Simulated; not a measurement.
# Al2O3: a line through a two-coordinate scan, part 2 of 2

One line of a two-coordinate grid on Al2O3 (R3m, No. 160; 5 atoms in the cell): strain +e along z and -e/2 along x and y is varied, at amplitude of mode 4 (231 cm⁻¹) = 0.000 Å.

DFT LDA, scalar-relativistic, plane waves, PAW. Earlier steps stand in the parts before.

### 6 Point (0.000 Å, −2.33 %)

input.yaml reads:

```yaml
crystal:
  lattice:
    - [1.5115733163, 0.8727072611, 5.5844786585]
    - [-1.5115733163, 0.8727072611, 5.5844786585]
    - [0.0, -1.7454145222, 5.5844786585]
  atoms:
    - { symbol: Al, position: [0.8070175507, 0.8070175507, 0.8070175507] }
    - { symbol: Al, position: [0.3066577902, 0.3066577902, 0.3066577902] }
    - { symbol: O, position: [0.9718568122, 0.9718568122, 0.9718568122] }
    - { symbol: O, position: [0.4178961341, 0.4178961341, 0.4178961341] }
    - { symbol: O, position: [0.1935706928, 0.1935706928, 0.1935706928] }
basis:
  ecutwfc: 520.0
kpoints:
  mp_grid: { grid: [9, 9, 9] }
hamiltonian:
  xc: lda
scf:
  occupations: { method: gaussian, width: 0.05 }
output:
  forces: true
  stress: true
  eigenvalues: true
```

Command:

```sh
$ dft run input.yaml --threads 1 --pin off --max-ram 2048MiB --backend cpu --events-out ev --progress --plain --runs-dir out
```

Log:

```text
[... 33 lines left out ...]
SCF 1 converged in 6 iterations: F = -2699.334959 eV  dr2 = 6.42e-9
SCF converged after 6 iterations
Free energy (F): -2699.334959 eV
Harris-Foulkes:  -2699.334959 eV  (|F-HF|=4.34e-9)
Internal energy: -2699.334959 eV  (E = F + TS)
E sigma→0 (E₀):  -2699.334959 eV
Fermi energy:    9.906263 eV
--- Per-component energies (eV) ---
  E_band       = 18.282638
  E_kinetic    = 587.168629
  E_local      = -1026.085412  (includes V_loc(G=0)·N_el)
  E_nonlocal   = 170.607492
  E_hartree    = 376.516296
  E_xc         = -301.410962
  E_vxc        = -345.157153  (∫ρ·V_xc dr)
  E_paw        = -1330.589580  (= ΣΔE_a)
  E_vpaw       = -121.285554  (= ΣTr[D̂ρ^β])
  E_aug_tail   = 0.002405  (compensation charges beyond the density's cutoff)
  E_ewald      = -1175.946026
  E_core_change = 0.402198  (= ΣΔE_core)
  E_smearing   = -0.000000  (= −TS)
  E_closure    = -0.000000  (closes the sum)
  Σ components = -2699.334959   (vs F -2699.334959, Δ=0.00e0)
--- Forces (eV/Å), atoms counted from 1 ---
  atom   1  Al     0.00000000     0.00000000     0.14300387
  atom   2  Al     0.00000000     0.00000000    -0.10336508
  atom   3  O      0.00000000     0.00000000    -0.01685170
  atom   4  O      0.00000000    -0.00000000     0.19752222
  atom   5  O      0.00000000     0.00000000    -0.22031434
  max |Σ_I F_I| component: 5.04e-6 eV/Å
--- Stress (GPa, compression-positive) ---
       -4.740118       0.000000       0.000000
        0.000000      -4.740118       0.000000
        0.000000       0.000000       7.811442
  P = ⅓ Tr σ = -0.5563 GPa (-5.563 kbar)
--- Band table (eV; the first three rows and the last of 85) ---
  k-point 0: bands = ["-11.8587", "-9.9480", "-8.9989", "2.6015", "3.4000", "4.0507", "4.0507", "5.5544", "5.5544", "6.5442", "6.5442", "7.7954", "12.0171", "15.2637", "15.5728", "19.8814"]
  k-point 1: bands = ["-11.7210", "-9.8927", "-8.9451", "2.2994", "3.2132", "3.9625", "4.0278", "5.4027", "5.4288", "6.1294", "6.5747", "7.6204", "12.6910", "15.6180", "15.8058", "19.5865"]
  k-point 2: bands = ["-11.3367", "-9.7433", "-8.8350", "1.6213", "2.6792", "3.7537", "3.7632", "4.8554", "5.0729", "5.9225", "6.6006", "7.2422", "13.8958", "15.7759", "16.6670", "19.0178"]
  k-point 84: bands = ["-11.3198", "-10.7881", "-8.3856", "1.7983", "3.4727", "3.9143", "4.7597", "5.1381", "5.5705", "6.2322", "6.4504", "6.9969", "13.6868", "14.5695", "15.7023", "19.5226"]
```

It took 3.5 s on 1 thread of Intel Xeon 6975P-C (Granite Rapids), shared host; peak memory 0.41 GiB.

Energy on the map's scale: 0.041 eV.

### 7 The run at (0.000 Å, 2.33 %)

Edit input.yaml of step 6 so:

```diff
@@ -2,5 +2,5 @@
   lattice:
-    - [1.5115733163, 0.8727072611, 5.5844786585]
-    - [-1.5115733163, 0.8727072611, 5.5844786585]
-    - [0.0, -1.7454145222, 5.5844786585]
+    - [1.476759242, 0.8526073459, 5.8509235295]
+    - [-1.476759242, 0.8526073459, 5.8509235295]
+    - [0.0, -1.7052146918, 5.8509235295]
   atoms:
```

Command:

```sh
$ dft run input.yaml --threads 1 --pin off --max-ram 2048MiB --backend cpu --events-out ev --progress --plain --runs-dir out
```

Log:

```text
Warning: RAYON_NUM_THREADS=1 ignored (pool sized by the plan → 1); use --threads N
basis.fft_grid_basis auto: the FFT boxes are laid along the combinations [[1, 0, -1], [0, 1, -1], [0, 0, 1]] of the cell's own vectors, 2.954, 2.954 and 6.094 Å long. The dense box has 24×24×48 points. Along the cell's own vectors, as sized, it would have 48×48×48, 4.00 times as many. Of the 6 symmetry operations that the crystal satisfies within crystal.symmetry.tolerance (time reversal apart; of a slab, those that keep its plane) the dense box along the cell's own vectors carries 6, and the one as laid loses 4 of those. basis.fft_grid_basis: typed keeps the cell's own vectors: state it where this run's energies or levels are differenced outside the engine with another run's, or held beside a run that keeps those vectors.
[... 7 set-up lines as earlier in the session ...]
Crystal: 5 atoms, lattice volume = 44.201 Å³
Basis set: ecut = 520 eV, 1209 PW (Γ), FFT grids on a1−a3, a2−a3, a3
Bands: 17, of which v1, the nominal top of the filled ones, is band 12 counted from 1 (11 counted from 0)
[... 2 set-up lines as earlier in the session ...]
k-points: 85 of 729 (time reversal used)
[... 10 set-up lines as earlier in the session ...]
SCF iter   1: F=—  HF=-2699.361965 eV  |F-HF|=—  |Δ(HF+E_count)|=         —  Δρ=1.50e-2  dr2=8.97e-2  ethr=1.77e-3  ⟨swp⟩=5.8  Hψ=8428  notcnv=0
preconditioner: auto → none  [insulator: Δε(μ)=4.342 eV  Ē_g=16.669 eV  σ=0.050 eV  W_gap=1.00  n_scr=4 (ndim 8)  ℏωp=27.4 eV  f_vac=0.000  D(μ)=0.00/eV (n_scr^D=0)  ε∞_Penn≈3.7]
SCF iter   2: F=—  HF=-2699.335461 eV  |F-HF|=—  |Δ(HF+E_count)|=   2.65e-2  Δρ=3.31e-3  dr2=3.03e-3  ethr=3.74e-4  ⟨swp⟩=2.9  Hψ=3249  notcnv=0  defer=83
SCF iter   3: F=—  HF=-2699.334344 eV  |F-HF|=—  |Δ(HF+E_count)|=   1.12e-3  Δρ=1.20e-3  dr2=3.03e-4  ethr=1.26e-5  ⟨swp⟩=2.0  Hψ=2143  notcnv=0
automatic band count: iteration 3 solves 16 bands in place of 17: the levels show a gap, and the empty bands left out lie too high to hold charge; the band table lists the bands solved (type scf.n_extra_bands for more)
SCF iter   4: F=—  HF=-2699.334215 eV  |F-HF|=—  |Δ(HF+E_count)|=   1.29e-4  Δρ=8.17e-5  dr2=2.56e-6  ethr=1.26e-6  ⟨swp⟩=2.0  Hψ=2155  notcnv=0
SCF iter   5: F=—  HF=-2699.334215 eV  |F-HF|=—  |Δ(HF+E_count)|=   5.32e-7  Δρ=1.81e-5  dr2=6.36e-8  ethr=1.06e-8  ⟨swp⟩=2.0  Hψ=2047  notcnv=0
SCF iter   6: F=-2699.334215 eV  HF=-2699.334215 eV  |F-HF|=6.33e-9  |Δ(HF+E_count)|=   9.12e-9  Δρ=5.68e-6  dr2=8.70e-9  ethr=2.65e-10  ⟨swp⟩=2.3  Hψ=5073  notcnv=0
SCF 1 converged in 6 iterations: F = -2699.334215 eV  dr2 = 8.70e-9
SCF converged after 6 iterations
Free energy (F): -2699.334215 eV
Harris-Foulkes:  -2699.334215 eV  (|F-HF|=6.33e-9)
Internal energy: -2699.334215 eV  (E = F + TS)
E sigma→0 (E₀):  -2699.334215 eV
Fermi energy:    9.922760 eV
--- Per-component energies (eV) ---
  E_band       = 15.725784
  E_kinetic    = 587.479198
  E_local      = -1024.487663  (includes V_loc(G=0)·N_el)
  E_nonlocal   = 170.967391
  E_hartree    = 374.236673
  E_xc         = -301.442751
  E_vxc        = -345.157611  (∫ρ·V_xc dr)
  E_paw        = -1330.862029  (= ΣΔE_a)
  E_vpaw       = -121.551084  (= ΣTr[D̂ρ^β])
  E_aug_tail   = 0.002450  (compensation charges beyond the density's cutoff)
  E_ewald      = -1175.629680
  E_core_change = 0.402198  (= ΣΔE_core)
  E_smearing   = -0.000000  (= −TS)
  E_closure    = 0.000000  (closes the sum)
  Σ components = -2699.334215   (vs F -2699.334215, Δ=0.00e0)
--- Forces (eV/Å), atoms counted from 1 ---
  atom   1  Al     0.00000000    -0.00000000    -0.11405126
  atom   2  Al     0.00000000     0.00000000     0.08890850
  atom   3  O      0.00000000     0.00000000     0.00669712
  atom   4  O      0.00000000    -0.00000000    -0.11009272
  atom   5  O      0.00000000     0.00000000     0.12854733
  max |Σ_I F_I| component: 8.96e-6 eV/Å
--- Stress (GPa, compression-positive) ---
        5.648634       0.000000       0.000000
        0.000000       5.648634      -0.000000
        0.000000      -0.000000      -7.416250
  P = ⅓ Tr σ = 1.2937 GPa (12.937 kbar)
--- Band table (eV; the first three rows and the last of 85) ---
  k-point 0: bands = ["-12.1688", "-10.2886", "-8.9611", "2.6127", "2.9540", "3.5344", "3.5344", "5.9329", "5.9329", "6.8166", "6.8166", "7.6795", "12.1660", "15.4738", "15.6209", "20.2792"]
  k-point 1: bands = ["-12.0363", "-10.1994", "-8.8993", "2.2316", "2.8960", "3.4609", "3.5910", "5.6230", "5.7832", "6.3407", "6.8089", "7.5129", "12.8264", "15.8000", "16.0503", "19.7254"]
  k-point 2: bands = ["-11.6754", "-9.9540", "-8.7595", "1.4221", "2.6000", "3.2830", "3.5358", "4.8002", "5.4527", "5.8789", "6.7535", "7.1044", "13.9888", "16.1148", "17.0155", "18.9947"]
  k-point 84: bands = ["-11.8601", "-10.6922", "-8.5179", "1.5382", "2.9871", "3.4488", "4.9916", "5.1712", "5.8567", "6.2827", "6.7439", "6.9209", "13.7620", "14.7778", "15.9942", "19.8247"]
```

Run time: 3.4 s. Hardware: 1 thread of Intel Xeon 6975P-C (Granite Rapids), shared host; peak memory 0.41 GiB.

On the map this point reads 0.042 eV.

### 8 Grid point (0.000 Å, 4.67 %)

Edit input.yaml of step 7 so:

```diff
@@ -2,5 +2,5 @@
   lattice:
-    - [1.476759242, 0.8526073459, 5.8509235295]
-    - [-1.476759242, 0.8526073459, 5.8509235295]
-    - [0.0, -1.7052146918, 5.8509235295]
+    - [1.4592774966, 0.8425142555, 5.9847177351]
+    - [-1.4592774966, 0.8425142555, 5.9847177351]
+    - [0.0, -1.6850285109, 5.9847177351]
   atoms:
```

Command:

```sh
$ dft run input.yaml --threads 1 --pin off --max-ram 2048MiB --backend cpu --events-out ev --progress --plain --runs-dir out
```

Log:

```text
[... 33 lines left out ...]
SCF 1 converged in 6 iterations: F = -2699.207355 eV  dr2 = 8.87e-9
SCF converged after 6 iterations
Free energy (F): -2699.207355 eV
Harris-Foulkes:  -2699.207355 eV  (|F-HF|=6.48e-9)
Internal energy: -2699.207355 eV  (E = F + TS)
E sigma→0 (E₀):  -2699.207355 eV
Fermi energy:    9.912722 eV
--- Per-component energies (eV) ---
  E_band       = 14.662647
  E_kinetic    = 587.930744
  E_local      = -1024.107957  (includes V_loc(G=0)·N_el)
  E_nonlocal   = 171.256915
  E_hartree    = 373.284450
  E_xc         = -301.525086
  E_vxc        = -345.236097  (∫ρ·V_xc dr)
  E_paw        = -1331.066208  (= ΣΔE_a)
  E_vpaw       = -121.751999  (= ΣTr[D̂ρ^β])
  E_aug_tail   = 0.002342  (compensation charges beyond the density's cutoff)
  E_ewald      = -1175.384754
  E_core_change = 0.402198  (= ΣΔE_core)
  E_smearing   = -0.000000  (= −TS)
  E_closure    = 0.000000  (closes the sum)
  Σ components = -2699.207355   (vs F -2699.207355, Δ=0.00e0)
--- Forces (eV/Å), atoms counted from 1 ---
  atom   1  Al     0.00000000    -0.00000000    -0.21076705
  atom   2  Al     0.00000000     0.00000000     0.17033945
  atom   3  O      0.00000000    -0.00000000    -0.00142434
  atom   4  O      0.00000000    -0.00000000    -0.14345167
  atom   5  O      0.00000000     0.00000000     0.18531749
  max |Σ_I F_I| component: 1.39e-5 eV/Å
--- Stress (GPa, compression-positive) ---
       12.248493       0.000000       0.000000
        0.000000      12.248493      -0.000000
        0.000000      -0.000000     -14.571414
  P = ⅓ Tr σ = 3.3085 GPa (33.085 kbar)
--- Band table (eV; the first three rows and the last of 85) ---
  k-point 0: bands = ["-12.4223", "-10.3723", "-8.9236", "2.6227", "2.6998", "3.2389", "3.2389", "6.1572", "6.1572", "7.0006", "7.0006", "7.6157", "12.2098", "15.5831", "15.7860", "20.4626"]
  k-point 1: bands = ["-12.2929", "-10.2668", "-8.8558", "2.1554", "2.6855", "3.1707", "3.3893", "5.7681", "6.0088", "6.4899", "6.9761", "7.4622", "12.8595", "15.9179", "16.2771", "19.7774"]
  k-point 2: bands = ["-11.9435", "-9.9747", "-8.6974", "1.2582", "2.5177", "3.0045", "3.4597", "4.8148", "5.6781", "5.8890", "6.8853", "7.0614", "13.9976", "16.3117", "17.2367", "18.9897"]
  k-point 84: bands = ["-12.1884", "-10.6220", "-8.5429", "1.4072", "2.7033", "3.1647", "5.0704", "5.1958", "6.0585", "6.3432", "6.9293", "6.9350", "13.7453", "14.9278", "16.2429", "19.9453"]
```

Run time: 3.3 s. Hardware: 1 thread of Intel Xeon 6975P-C (Granite Rapids), shared host; peak memory 0.42 GiB.

Energy on the map's scale: 0.168 eV.

### 9 The run at (0.000 Å, 7.00 %)

Edit input.yaml of step 8 so:

```diff
@@ -2,5 +2,5 @@
   lattice:
-    - [1.4592774966, 0.8425142555, 5.9847177351]
-    - [-1.4592774966, 0.8425142555, 5.9847177351]
-    - [0.0, -1.6850285109, 5.9847177351]
+    - [1.4418704594, 0.8324642979, 6.1179401706]
+    - [-1.4418704594, 0.8324642979, 6.1179401706]
+    - [0.0, -1.6649285958, 6.1179401706]
   atoms:
@@ -23 +23,5 @@
   eigenvalues: true
+  write_density: true
+  write_potential: true
+  elf: true
+  volumetric_format: npy
```

Command:

```sh
$ dft run input.yaml --threads 1 --pin off --max-ram 2048MiB --backend cpu --events-out ev --progress --plain --runs-dir out
```

Log:

```text
Warning: RAYON_NUM_THREADS=1 ignored (pool sized by the plan → 1); use --threads N
basis.fft_grid_basis auto: the FFT boxes are laid along the combinations [[1, -1, 0], [0, 1, 0], [0, -1, 1]] of the cell's own vectors, 2.884, 6.340 and 2.884 Å long. The dense box has 24×48×24 points. Along the cell's own vectors, as sized, it would have 48×48×48, 4.00 times as many. Of the 6 symmetry operations that the crystal satisfies within crystal.symmetry.tolerance (time reversal apart; of a slab, those that keep its plane) the dense box along the cell's own vectors carries 6, and the one as laid loses 4 of those. basis.fft_grid_basis: typed keeps the cell's own vectors: state it where this run's energies or levels are differenced outside the engine with another run's, or held beside a run that keeps those vectors. Those combinations have planes normal to reciprocal vector 3, as the cell's own vectors have. Each planar average written beside output.write_density, output.write_potential has a row for each plane of the box: 24. The volumetric files lie along those combinations, not along the cell's own vectors: a cube or XSF file states them, and fields.json those of NumPy files.
[... 7 set-up lines as earlier in the session ...]
Crystal: 5 atoms, lattice volume = 44.060 Å³
Basis set: ecut = 520 eV, 1193 PW (Γ), FFT grids on a1−a2, a2, −a2+a3
Bands: 17, of which v1, the nominal top of the filled ones, is band 12 counted from 1 (11 counted from 0)
[... 2 set-up lines as earlier in the session ...]
k-points: 85 of 729 (time reversal used)
[... 10 set-up lines as earlier in the session ...]
SCF iter   1: F=—  HF=-2699.021569 eV  |F-HF|=—  |Δ(HF+E_count)|=         —  Δρ=1.50e-2  dr2=9.17e-2  ethr=1.77e-3  ⟨swp⟩=5.8  Hψ=8416  notcnv=0
preconditioner: auto → none  [insulator: Δε(μ)=4.561 eV  Ē_g=16.794 eV  σ=0.050 eV  W_gap=1.00  n_scr=4 (ndim 8)  ℏωp=27.4 eV  f_vac=0.000  D(μ)=0.00/eV (n_scr^D=0)  ε∞_Penn≈3.7]
SCF iter   2: F=—  HF=-2698.994172 eV  |F-HF|=—  |Δ(HF+E_count)|=   2.74e-2  Δρ=3.37e-3  dr2=3.54e-3  ethr=3.82e-4  ⟨swp⟩=2.9  Hψ=3282  notcnv=0  defer=80
SCF iter   3: F=—  HF=-2698.992866 eV  |F-HF|=—  |Δ(HF+E_count)|=   1.31e-3  Δρ=1.23e-3  dr2=3.58e-4  ethr=1.47e-5  ⟨swp⟩=2.0  Hψ=2195  notcnv=0  defer=85
SCF iter   4: F=—  HF=-2698.992711 eV  |F-HF|=—  |Δ(HF+E_count)|=   1.55e-4  Δρ=1.16e-4  dr2=4.20e-6  ethr=1.49e-6  ⟨swp⟩=2.0  Hψ=2225  notcnv=0  defer=85
SCF iter   5: F=—  HF=-2698.992709 eV  |F-HF|=—  |Δ(HF+E_count)|=   1.17e-6  Δρ=2.31e-5  dr2=8.95e-8  ethr=1.75e-8  ⟨swp⟩=2.5  Hψ=2171  notcnv=0  defer=85
SCF iter   6: F=-2698.992709 eV  HF=-2698.992709 eV  |F-HF|=7.42e-9  |Δ(HF+E_count)|=   1.18e-8  Δρ=5.99e-6  dr2=1.02e-8  ethr=3.73e-10  ⟨swp⟩=9.9  Hψ=10308  notcnv=0
SCF 1 converged in 6 iterations: F = -2698.992709 eV  dr2 = 1.02e-8
SCF converged after 6 iterations
Free energy (F): -2698.992709 eV
Harris-Foulkes:  -2698.992709 eV  (|F-HF|=7.42e-9)
Internal energy: -2698.992709 eV  (E = F + TS)
E sigma→0 (E₀):  -2698.992709 eV
Fermi energy:    9.890242 eV
--- Per-component energies (eV) ---
  E_band       = 13.771544
  E_kinetic    = 588.569443
  E_local      = -1024.044832  (includes V_loc(G=0)·N_el)
  E_nonlocal   = 171.612166
  E_hartree    = 372.494886
  E_xc         = -301.649903
  E_vxc        = -345.365055  (∫ρ·V_xc dr)
  E_paw        = -1331.309772  (= ΣΔE_a)
  E_vpaw       = -121.992230  (= ΣTr[D̂ρ^β])
  E_aug_tail   = 0.002293  (compensation charges beyond the density's cutoff)
  E_ewald      = -1175.069187
  E_core_change = 0.402198  (= ΣΔE_core)
  E_smearing   = -0.000000  (= −TS)
  E_closure    = 0.000000  (closes the sum)
  Σ components = -2698.992709   (vs F -2698.992709, Δ=0.00e0)
--- Forces (eV/Å), atoms counted from 1 ---
  atom   1  Al    -0.00000000    -0.00000000    -0.29012278
  atom   2  Al     0.00000000     0.00000000     0.24565534
  atom   3  O      0.00000000     0.00000000    -0.02021534
  atom   4  O     -0.00000000    -0.00000000    -0.11591206
  atom   5  O      0.00000000     0.00000000     0.18061077
  max |Σ_I F_I| component: 1.59e-5 eV/Å
--- Stress (GPa, compression-positive) ---
       19.784830       0.000000       0.000000
        0.000000      19.784830       0.000000
        0.000000       0.000000     -21.503912
  P = ⅓ Tr σ = 6.0219 GPa (60.219 kbar)
--- Band table (eV; the first three rows and the last of 85) ---
  k-point 0: bands = ["-12.7357", "-10.3995", "-8.8740", "2.4198", "2.6417", "2.9256", "2.9256", "6.4041", "6.4041", "7.2131", "7.2131", "7.5528", "12.2277", "15.7008", "16.0319", "20.3117", "20.6377"]
  k-point 1: bands = ["-12.6077", "-10.2796", "-8.7995", "2.0297", "2.4425", "2.8616", "3.2264", "5.9421", "6.2569", "6.6663", "7.1734", "7.4191", "12.8657", "16.0635", "16.5522", "19.7701", "20.0920"]
  k-point 2: bands = ["-12.2636", "-9.9467", "-8.6206", "1.0477", "2.3979", "2.7054", "3.4142", "4.8620", "5.9257", "5.9278", "7.0391", "7.0502", "13.9822", "16.5102", "17.4632", "18.9887", "19.5292"]
  k-point 84: bands = ["-12.5481", "-10.5380", "-8.5418", "1.2699", "2.3991", "2.8587", "5.0217", "5.3112", "6.2911", "6.4313", "7.0020", "7.1396", "13.7030", "15.0933", "16.5484", "20.0428", "20.5186"]
```

Run time: 5.3 s. Hardware: 1 thread of Intel Xeon 6975P-C (Granite Rapids), shared host; peak memory 0.43 GiB.

Axes a, b and c in the maps are those of this run's conventional cell (a, b, c = 2.884, 2.884, 18.354 Å).

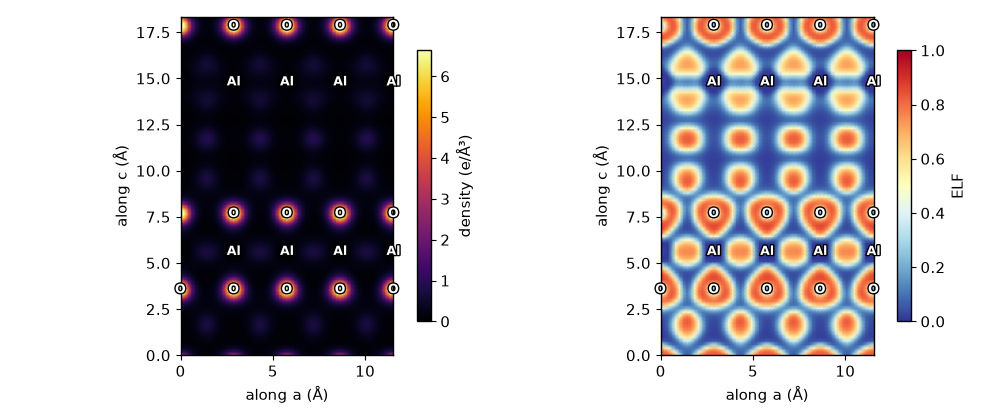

Density (left) and ELF (right) in a lattice plane of the grid's cell (edges 2.88 and 18.35 Å, at 0.000 of the third edge), which holds Al and O. Only atoms in the plane are labelled; the density scale stops at 6.64 e/Å³. Both are smooth fields of the valence electrons: close to the nuclei they are not physical.

Outside the cores ELF peaks at 0.86 on the O–Al line, 0.7 Å from O; 0.86 in the shell around O, 0.6 Å from O.

Energy on the map's scale: 0.383 eV.

### 10 The line in numbers

The summary covers parts 1 to 2.

| strain +e along z and -e/2 along x and y (%) | step | energy (eV) | slope (eV per %) | pressure (GPa) | band gap on the k-mesh (eV) | largest force on an atom (eV/Å) |
| --- | --- | --- | --- | --- | --- | --- |
| −7.00 | 3 | 0.370 | −0.11 | 0.7 | 3.95 | 1.01 |
| −4.67 | 4 | 0.164 | −0.07 | −0.3 | 4.08 | 0.55 |
| −2.33 | 6 | 0.041 | −0.03 | −0.6 | 4.22 | 0.22 |
| 0.00 | – | 0.000 | 0.00 | 0.0 | 4.36 | 0.00 |
| 2.33 | 7 | 0.042 | 0.04 | 1.3 | 4.49 | 0.13 |
| 4.67 | 8 | 0.168 | 0.07 | 3.3 | 4.59 | 0.21 |
| 7.00 | 9 | 0.383 | 0.11 | 6.0 | 4.67 | 0.29 |

Energies count from the relaxed high-symmetry cell. Rows without a step come from runs not printed here or follow by symmetry. Slopes come from the forces (and the stress, where the cell changes), not from differences of energies.

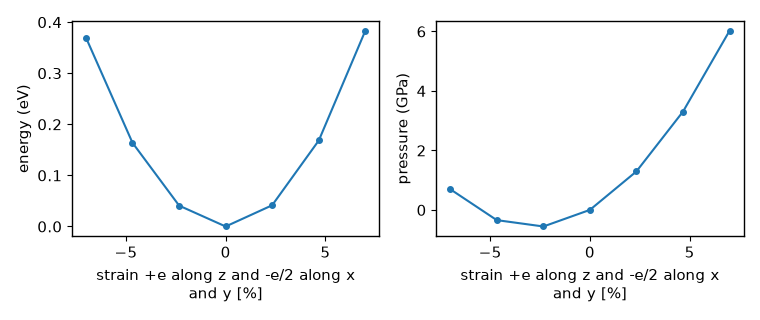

Energy and pressure along the line.

```csv
run,outcome
"step 5, run with xc rpbe, ecutwfc left out (against step 4)",converged; the pressure goes from -0.3 to 16.5 GPa; the gap on the mesh goes from 4.08 to 4.26 eV
```

**Reading.** The lowest point of the line is at 0.00 %, 0.000 eV from the zero. A fit to energies and slopes at the lowest point and its two neighbours puts the minimum at 0.000 %, with a curvature of about 0.015 eV per %². The highest point computed, at 7.00 %, lies 0.383 eV above the lowest. This is one cut through a surface in two coordinates; it holds the lowest point sampled, which need not be a minimum.

The gaps are Kohn-Sham values of a semilocal functional, not quasiparticle or optical gaps. Such gaps usually fall short of the measured ones.
